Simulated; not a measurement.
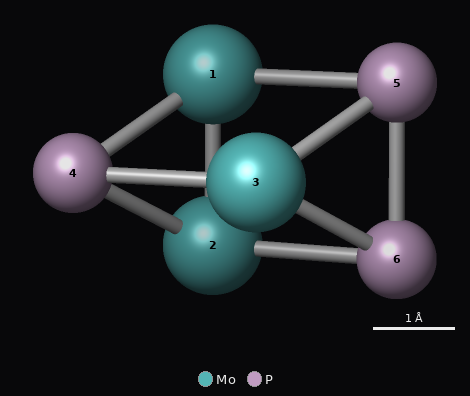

**Figure 1.** The structure as given in the input (ball-and-stick view, seen on its broad side; atoms are numbered from 1 in the order of the input). Sticks mark near contacts. Bond lengths as drawn: Mo–Mo 2.14 Å, Mo–P 2.37 to 2.52 Å and P–P 2.21 Å.

## Mo3P3: single-point calculation

The run: single-point calculation of Mo3P3, multiplicity 2. Method and program: UKS PBE-D4/def2-SVP.

The geometry comes from this level: PBE0-D4/def2-SVP.

### Log
```
Functional definition: PBE
  name "PBE"
  cite "Perdew, Burke & Ernzerhof, Phys. Rev. Lett. 77, 3865 (1996) doi:10.1103/PhysRevLett.77.3865"
  parent pbe
  parameter kappa = 0.804
  parameter beta = 0.06672455060314922
  exchange = pbe_x(kappa = kappa, mu = beta*pi^2/3)
  correlation = pbe_c(beta = beta)
1530 factors; their error is unknown
mean field evaluation 1: about -33341.7987 eV, gradient 1.8e2 eV
mean field evaluation 2: about -33366.8017 eV, gradient 3.1e1 eV
mean field evaluation 4: about -33401.8672 eV, gradient 1.4e1 eV
mean field evaluation 8: about -33415.9401 eV, gradient 4.7e0 eV
mean field evaluation 16: about -33416.0595 eV, gradient 2.3e-5 eV
mean field evaluation 32: about -33416.0994 eV, gradient 7.6e-2 eV
mean field evaluation 64: about -33414.1604 eV, gradient 1.0e1 eV
mean field evaluation 96: about -33414.8815 eV, gradient 8.0e-1 eV
mean field evaluation 128: about -33415.8364 eV, gradient 1.4e0 eV
mean field -33416.05947806 eV, -1228.0175356001 hartree, gradient 3.1e-5 eV, S^2 0.769462; 11 other end points of the search recorded, 0 dependent functions left out
reference -33416.05952564 eV, -1228.0175373486 hartree; 44, 43 occupied and 103, 104 virtual orbitals, 1530 factors
Total energy: -33416.59757010 eV, -1228.0373101180 hartree
```

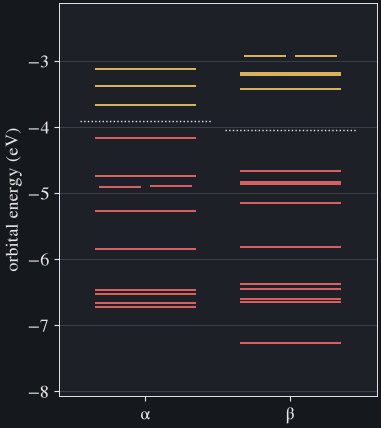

**Figure 2.** Orbital energies near the frontier for α and β spins; the dotted line parts filled from empty levels, and levels within 0.02 eV of each other stand side by side. α: highest filled −4.17 eV, lowest empty −3.67 eV, 0.50 eV apart; β: highest filled −4.66 eV, lowest empty −3.43 eV, 1.23 eV apart.

This output came from the following input.

### Input file
```yaml
crystal:
  periodic: [false, false, false]
  atoms:
    - {symbol: Mo, position_ang: [0.520205, 1.320134, -0.573100]}
    - {symbol: Mo, position_ang: [-1.423812, 0.547815, -0.127835]}
    - {symbol: Mo, position_ang: [0.493682, -0.672233, 0.977903]}
    - {symbol: P, position_ang: [-0.232227, 1.562728, 1.705417]}
    - {symbol: P, position_ang: [1.325343, -0.980299, -1.222964]}
    - {symbol: P, position_ang: [-0.683201, -1.778155, -0.759411]}
basis:
  gaussian: {orbitals: def2-SVP, initial_orbitals: start.molden}
magnetization: {spin_polarized: true, initial_magnetization: 1}
hamiltonian: {xc: pbe, dispersion: d4}
output: {orbitals: {seedname: orbitals}}
```

Launch command:
```bash
dft run in.yaml --threads 4 --pin off --events-out ev --progress --plain --max-ram 4787MiB
```

### Results in brief

| quantity | value |
| --- | --- |
| outcome | converged |
| total energy | −33416.5976 eV |
| mean-field energy | −33416.0595 eV |
| dispersion energy | −0.5380 eV |
| ⟨S²⟩ | 0.769 |
| SCF solution under orbital rotations | stable |
| HOMO (either spin) | −4.17 eV |
| LUMO (either spin) | −3.67 eV |
| hardware | 4 threads of AMD EPYC, 31 GiB of memory available, shared host |
| wall time | 59 s (CPU time 3.7 min) |
| peak memory | 0.54 GiB |
